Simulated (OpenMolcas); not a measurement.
## Multiconfigurational calculation for Ni²⁺

System: Ni²⁺, among 8 point charges of −1.6 e at 1.99 Å, cube (Oh), whose field is part of the energies.
Method: state-averaged CASSCF, active space 8 electrons in the shell 3d, basis ANO-RCC-VDZP, DKH2 scalar Hamiltonian, spin-orbit coupling by RASSI with atomic mean-field integrals (OpenMolcas).

### The input
```
&GATEWAY
Coord
1

Ni 0.0 0.0 0.0
Basis=ANO-RCC-VDZP
Group=XYZ
NoMove
AngMom=0.0 0.0 0.0
AMFI
XField
4 Angstrom 0
1.148927 1.148927 1.148927 -1.600000
1.148927 1.148927 -1.148927 -1.600000
1.148927 -1.148927 1.148927 -1.600000
1.148927 -1.148927 -1.148927 -1.600000
&SEWARD
&RASSCF
FileOrb=start.orb
Symmetry=1
Spin=3
nActEl=8 0 0
Inactive=3 6
Ras2=5 0
CIRoot=10 10 1
SDav=10
CIMx=300
Iter=120 100
PrWF=0.3
OrbListing=Nothing
MaxOrb=0
>>> COPY $Project.JobIph JOB001
&RASSCF
FileOrb=start.orb
Symmetry=1
Spin=1
nActEl=8 0 0
Inactive=3 6
Ras2=5 0
CIRoot=15 15 1
SDav=15
CIMx=300
Iter=120 100
PrWF=0.3
OrbListing=Nothing
MaxOrb=0
>>> COPY $Project.JobIph JOB002
&RASSI
NrOfJobIphs=2 10 15
1 2 3 4 5 6 7 8 9 10
1 2 3 4 5 6 7 8 9 10 11 12 13 14 15
IphNames
JOB001
JOB002
EJob
SpinOrbit
DIPRint=1.0
SOCoupling=1000.0
Subsets=2
Property=9
'ANGMOM' 1 'ANGMOM' 2 'ANGMOM' 3 'MLTPL  1' 1 'MLTPL  1' 2 'MLTPL  1' 3
'AMFI' 1 'AMFI' 2 'AMFI' 3
SOProperty=3
'ANGMOM' 1 'ANGMOM' 2 'ANGMOM' 3
```

The file start.orb holds starting orbitals from an earlier step. A driver script formed the levels outside the program, from RASSI's spin-orbit matrix and the active-space energies, averaged over the components of each term or state.

Command:
```bash
OMP_NUM_THREADS=1 MOLCAS_MEM=1689 MOLCAS_PROJECT=a pymolcas a.inp > a.log  # once for each step of the input, in one work folder
```

### Output (extracts)
```
--- SEWARD ---
Basis set label: NI.ANO-RCC...5S4P2D1F.

      Electronic valence basis set:
      ------------------
      Associated Effective Charge  28.000000 au
      Associated Actual Charge     28.000000 au
      Nuclear Model: Point charge

      Shell  nPrim  nBasis  Cartesian Spherical Contaminant
         s      21       5        X
         p      15       4        X
         d      10       2                 X
         f       6       1                 X
                  Relativistic Douglas-Kroll-Hess integrals:
                    - DKH order of Hamiltonian: 2
                    - DKH order of Properties : 0
                  Atomic mean-field integrals
--- RASSCF ---
Wave function specifications:
      -----------------------------

      Number of closed shell electrons          18
      Number of electrons in active shells       8
      Max number of holes in RAS1 space          0
      Max nr of electrons in RAS3 space          0
      Number of inactive orbitals                9
      Number of active orbitals                  5
      Number of secondary orbitals              20
      Spin quantum number                      1.0
      State symmetry                             1
Orbital specifications:
      -----------------------

      Symmetry species                           1   2
                                                ag  au
      Frozen orbitals                            0   0
      Inactive orbitals                          3   6
      Active orbitals                            5   0
      RAS1 orbitals                              0   0
      RAS2 orbitals                              5   0
      RAS3 orbitals                              0   0
      Secondary orbitals                         7  13
      Deleted orbitals                           0   0
      Number of basis functions                 15  19
      Number of CSFs                            10
      Number of root(s) required                10
      Iter CI   SX   CI       RASSCF       Energy    max ROT     max BLB   max BLB  Level Ln srch  Step   QN
          iter iter root      energy       change     param      element    value   shift minimum  type update
 Nr of preliminary CI iterations:   1
      Total energies have been shifted. Add                -1000.00 au
        1   1    6    0  -524.89524880    0.00E+00  -7.51E-02    4  11 1  3.18E-01*  0.43   0.00    SX    NO
        2   1    6    0  -524.94230440   -4.71E-02*  4.02E-02    6  12 2  2.32E-01*  0.70   0.00    SX    NO
        3   1    5    0  -524.96186234   -1.96E-02* -2.39E-02    6  12 2 -1.11E-01*  0.53   0.00    SX    NO
        4   1    6    0  -524.96705017   -5.19E-03*  1.53E-02    5  11 2  7.48E-02*  0.63   0.00    SX    NO
        5   1    5    0  -524.96938906   -2.34E-03*  5.44E-03    6  12 2 -4.54E-02*  0.57   0.62    QN   YES
        6   1    4    0  -524.97075621   -1.37E-03* -2.03E-04    5  12 1  9.85E-04*  0.59   1.01    QN   YES
        7   1    4    0  -524.97075753   -1.32E-06* -1.28E-04    6  13 1 -4.65E-04*  0.59   1.63    LS   YES
        8   1    4    0  -524.97075776   -2.32E-07*  7.27E-05    6  13 1 -3.33E-04*  0.59   1.00    QN   YES
        9   1    4    0  -524.97075783   -7.42E-08*  9.55E-06    5  11 2  5.07E-05   0.59   1.14    QN   YES
       10   1    3    0  -524.97075784   -1.22E-09  -2.32E-07    4  10 2  2.77E-06   0.59   1.01    QN   YES
      Convergence after 10 iterations
       11   1    3    0  -524.97075784   -6.37E-12  -2.32E-07    5  11 2  5.19E-07   0.59   1.01    QN   YES
      Natural orbitals and occupation numbers for root  1
      sym 1:   1.142994   1.857006   2.000000   1.142994   1.857006
      Natural orbitals and occupation numbers for root  2
      sym 1:   1.882502   1.117498   2.000000   1.117498   1.882502
      Natural orbitals and occupation numbers for root  3
      sym 1:   1.113875   1.113875   1.886125   1.886125   2.000000
::    RASSCF root number  1 Total energy:  -1525.00681302
::    RASSCF root number  2 Total energy:  -1525.00681302
::    RASSCF root number  3 Total energy:  -1525.00681302
::    RASSCF root number  4 Total energy:  -1524.99413173
::    RASSCF root number  5 Total energy:  -1524.99413173
::    RASSCF root number  6 Total energy:  -1524.99413173
::    RASSCF root number  7 Total energy:  -1524.97845752
::    RASSCF root number  8 Total energy:  -1524.90876220
::    RASSCF root number  9 Total energy:  -1524.90876220
::    RASSCF root number 10 Total energy:  -1524.90876220
--- RASSCF ---
Wave function specifications:
      -----------------------------

      Number of closed shell electrons          18
      Number of electrons in active shells       8
      Max number of holes in RAS1 space          0
      Max nr of electrons in RAS3 space          0
      Number of inactive orbitals                9
      Number of active orbitals                  5
      Number of secondary orbitals              20
      Spin quantum number                      0.0
      State symmetry                             1
Orbital specifications:
      -----------------------

      Symmetry species                           1   2
                                                ag  au
      Frozen orbitals                            0   0
      Inactive orbitals                          3   6
      Active orbitals                            5   0
      RAS1 orbitals                              0   0
      RAS2 orbitals                              5   0
      RAS3 orbitals                              0   0
      Secondary orbitals                         7  13
      Deleted orbitals                           0   0
      Number of basis functions                 15  19
      Number of CSFs                            15
      Number of root(s) required                15
      Iter CI   SX   CI       RASSCF       Energy    max ROT     max BLB   max BLB  Level Ln srch  Step   QN
          iter iter root      energy       change     param      element    value   shift minimum  type update
 Nr of preliminary CI iterations:   1
      Total energies have been shifted. Add                -1000.00 au
        1   1    3    0  -524.88614004    0.00E+00  -2.80E-03    4  11 1 -1.18E-02*  0.59   0.00    SX    NO
        2   1    5    0  -524.88623992   -9.99E-05* -1.04E-03    6  12 2 -9.11E-03*  0.58   0.00    SX    NO
        3   1    5    0  -524.88626120   -2.13E-05* -8.63E-04    4  11 1 -3.62E-03*  0.59   0.00    SX    NO
        4   1    5    0  -524.88626853   -7.33E-06* -4.88E-04    6  12 2 -2.80E-03*  0.58   0.00    SX    NO
        5   1    5    0  -524.88627137   -2.84E-06*  2.00E-04    6  12 2  1.63E-03*  0.58   0.61    QN   YES
        6   1    3    0  -524.88627328   -1.91E-06* -3.97E-06    6  12 2 -2.12E-05   0.58   1.00    QN   YES
        7   1    3    0  -524.88627328   -6.15E-10  -1.70E-06    6  12 2 -6.60E-06   0.58   1.41    QN   YES
      Convergence after  7 iterations
        8   1    3    0  -524.88627328   -6.39E-11  -1.70E-06    6  13 1  6.84E-07   0.58   1.41    QN   YES
      Natural orbitals and occupation numbers for root  1
      sym 1:   1.383953   1.334097   1.999293   1.606798   1.675858
      Natural orbitals and occupation numbers for root  2
      sym 1:   1.317944   1.584003   1.998016   1.400947   1.699090
      Natural orbitals and occupation numbers for root  3
      sym 1:   1.647461   1.405366   1.587782   1.359763   1.999629
::    RASSCF root number  1 Total energy:  -1524.92908550
::    RASSCF root number  2 Total energy:  -1524.92908550
::    RASSCF root number  3 Total energy:  -1524.92908550
::    RASSCF root number  4 Total energy:  -1524.92428851
::    RASSCF root number  5 Total energy:  -1524.92428851
::    RASSCF root number  6 Total energy:  -1524.88758776
::    RASSCF root number  7 Total energy:  -1524.88758776
::    RASSCF root number  8 Total energy:  -1524.88758776
::    RASSCF root number  9 Total energy:  -1524.88107055
::    RASSCF root number 10 Total energy:  -1524.88107055
::    RASSCF root number 11 Total energy:  -1524.88107055
::    RASSCF root number 12 Total energy:  -1524.87903002
::    RASSCF root number 13 Total energy:  -1524.87829013
::    RASSCF root number 14 Total energy:  -1524.87829013
::    RASSCF root number 15 Total energy:  -1524.71668044
--- RASSI ---
SPIN-FREE ENERGIES:
  (Shifted by EMIN (a.u.) =      -1525.0068130175)

 SF State       Relative EMIN(au)   Rel lowest level(eV)    D:o, cm**(-1)      L_eff

     1             0.0000000000        0.0000000000              0.0000         3.0
     2             0.0000000000        0.0000000000              0.0000         3.0
     3             0.0000000000        0.0000000000              0.0000         3.0
     4             0.0126812877        0.3450754175           2783.2209         3.0
     5             0.0126812877        0.3450754175           2783.2209         3.0
     6             0.0126812877        0.3450754175           2783.2209         3.0
     7             0.0283554948        0.7715923212           6223.3118         3.0
    11             0.0777275212        2.1150736027          17059.2191         2.1
    12             0.0777275212        2.1150736027          17059.2191         2.1
    13             0.0777275212        2.1150736027          17059.2191         2.1
    14             0.0825245087        2.2456062799          18112.0361         2.3
    15             0.0825245087        2.2456062799          18112.0361         2.3
    10             0.0980508198        2.6680987305          21519.6675         1.0
     8             0.0980508198        2.6680987305          21519.6675         1.0
     9             0.0980508198        2.6680987305          21519.6675         1.0
    16             0.1192252606        3.2442846169          26166.9201         4.0
    17             0.1192252606        3.2442846169          26166.9201         4.0
    18             0.1192252606        3.2442846169          26166.9201         4.0
    19             0.1257424661        3.4216268121          27597.2814         4.0
    20             0.1257424661        3.4216268121          27597.2814         4.0
    21             0.1257424661        3.4216268121          27597.2814         4.0
    22             0.1277829944        3.4771524160          28045.1256         4.0
    23             0.1285228826        3.4972858011          28207.5123         3.8
    24             0.1285228826        3.4972858011          28207.5123         3.8
    25             0.2901325733        7.8949095148          63676.7396         0.1
     Dipole printing threshold changed to   1.00000000E+00
Eigenvalues of complex Hamiltonian:
   -----------------------------------
  (Shifted by EMIN (a.u.) =      -1525.0068130175)

 SO State       Relative EMIN(au)   Rel lowest level(eV)    D:o, cm**(-1)     J-value

     1            -0.0047826489        0.0000000000              0.0000         3.2
     2            -0.0030300860        0.0476896639            384.6431         3.5
     3            -0.0030300860        0.0476896639            384.6431         2.1
     4            -0.0030300860        0.0476896639            384.6431         3.4
     5            -0.0000967132        0.1275108053           1028.4440         2.9
     6            -0.0000967132        0.1275108053           1028.4440         2.8
     7             0.0014682528        0.1700956991           1371.9143         2.5
     8             0.0014682528        0.1700956991           1371.9143         2.6
     9             0.0014682528        0.1700956991           1371.9143         2.5
    10             0.0124823864        0.4698055414           3789.2372         2.8
    11             0.0124823864        0.4698055414           3789.2372         2.4
    12             0.0124823864        0.4698055414           3789.2372         2.4
    13             0.0128350084        0.4794008761           3866.6288         2.5
    14             0.0128350084        0.4794008761           3866.6288         2.7
    15             0.0128350084        0.4794008761           3866.6288         2.5
    16             0.0139673430        0.5102132708           4115.1476         2.1
    17             0.0139673430        0.5102132708           4115.1476         2.0
    18             0.0142760030        0.5186123376           4182.8906         2.4
    19             0.0293653442        0.9292142288           7494.6182         2.3
    20             0.0293653442        0.9292142288           7494.6182         2.2
    21             0.0293653442        0.9292142288           7494.6182         2.3
    22             0.0771855992        2.2304696570          17989.9510         1.8
    23             0.0771855992        2.2304696570          17989.9510         1.2
    24             0.0771855992        2.2304696570          17989.9510         1.8
    25             0.0814332239        2.3460534129          18922.1969         1.9
    26             0.0814332239        2.3460534129          18922.1969         1.6
    27             0.0974370835        2.7815406190          22434.6381         1.8
    28             0.0974370835        2.7815406190          22434.6381         1.0
    29             0.0974370835        2.7815406190          22434.6381         1.8
    30             0.0977966715        2.7913255081          22513.5585         1.1
    31             0.0977966715        2.7913255081          22513.5585         2.0
    32             0.0996052792        2.8405402309          22910.5020         0.6
    33             0.0996052792        2.8405402309          22910.5020         1.0
    34             0.0996052792        2.8405402309          22910.5020         0.6
    35             0.1008476541        2.8743469732          23183.1718         0.0
    36             0.1193438115        3.3776530547          27242.6091         3.0
    37             0.1193438115        3.3776530547          27242.6091         3.3
    38             0.1193438115        3.3776530547          27242.6091         3.2
    39             0.1258222787        3.5539411295          28664.4683         3.7
    40             0.1258222787        3.5539411295          28664.4683         1.6
    41             0.1258222787        3.5539411295          28664.4683         3.8
Weights of the five most important spin-orbit-free states for each spin-orbit state.

 SO State  Total energy (au)           Spin-free states, spin, and weights
 -------------------------------------------------------------------------------------------------------
    1        -0.004783       3 1.0  0.3331    2 1.0  0.3331    1 1.0  0.3331   22 0.0  0.0006    9 1.0  0.0000
    2        -0.003030       2 1.0  0.4731    3 1.0  0.4691    4 1.0  0.0198    5 1.0  0.0190    1 1.0  0.0167
    3        -0.003030       3 1.0  0.4762    1 1.0  0.4735    6 1.0  0.0199    5 1.0  0.0172    2 1.0  0.0093
    4        -0.003030       2 1.0  0.4765    1 1.0  0.4687    6 1.0  0.0188    4 1.0  0.0174    3 1.0  0.0137
    5        -0.000097       3 1.0  0.5223    2 1.0  0.2106    1 1.0  0.1064    6 1.0  0.0856    4 1.0  0.0708
    6        -0.000097       1 1.0  0.4531    2 1.0  0.3490    5 1.0  0.1033    3 1.0  0.0372    4 1.0  0.0354
    7         0.001468       3 1.0  0.4626    2 1.0  0.4501    4 1.0  0.0314    5 1.0  0.0308    1 1.0  0.0197
    8         0.001468       3 1.0  0.4616    1 1.0  0.4559    6 1.0  0.0312    5 1.0  0.0272    2 1.0  0.0149
    9         0.001468       2 1.0  0.4674    1 1.0  0.4568    6 1.0  0.0310    4 1.0  0.0270    3 1.0  0.0081
   10         0.012482       6 1.0  0.4796    5 1.0  0.4780    1 1.0  0.0201    3 1.0  0.0187    2 1.0  0.0020
   11         0.012482       4 1.0  0.4788    6 1.0  0.4128    5 1.0  0.0675    2 1.0  0.0187    1 1.0  0.0169
   12         0.012482       4 1.0  0.4788    5 1.0  0.4136    6 1.0  0.0667    2 1.0  0.0201    3 1.0  0.0169
```

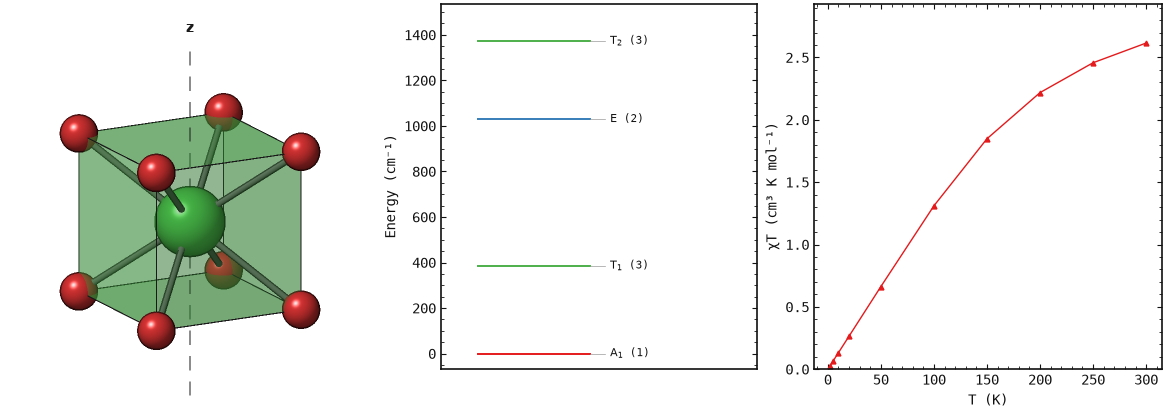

**Figure 1.** Ni²⁺ (3d⁸) among 8 point charges of −1.6 e at 1.99 Å, arranged as: cube (Oh), with its levels and susceptibility. Labels give the representation in O, Td, D4 or D3 as the site allows (double group for half-integer spin) where it could be assigned and, in brackets, the degeneracy; spin-free states, where drawn, share the zero of the spin-orbit levels. Powder susceptibility by Van Vleck's formula. The ground level is A₁, non-degenerate, 100 % from states of spin multiplicity 3. The next level lies at 385 cm⁻¹ (T₁). χT is 0.0265 cm³ K mol⁻¹ at 2 K and 2.62 at 300 K, an effective moment of 4.57 μB.

### Summary

- outcome: converged
- energy of the lowest spin-free term: −1525.00681 hartree
- energy of the lowest spin-orbit level: −1525.01160 hartree
- largest spread among components of a term: 0.0 cm⁻¹
- hardware: 1 CPU thread, shared host
- wall time: 4.6 s

### Remarks

Without dynamic correlation the splittings between terms come out too large, often by 20 to 50 %. To bear in mind: point charges lack covalency, field too small at true ligand charges.
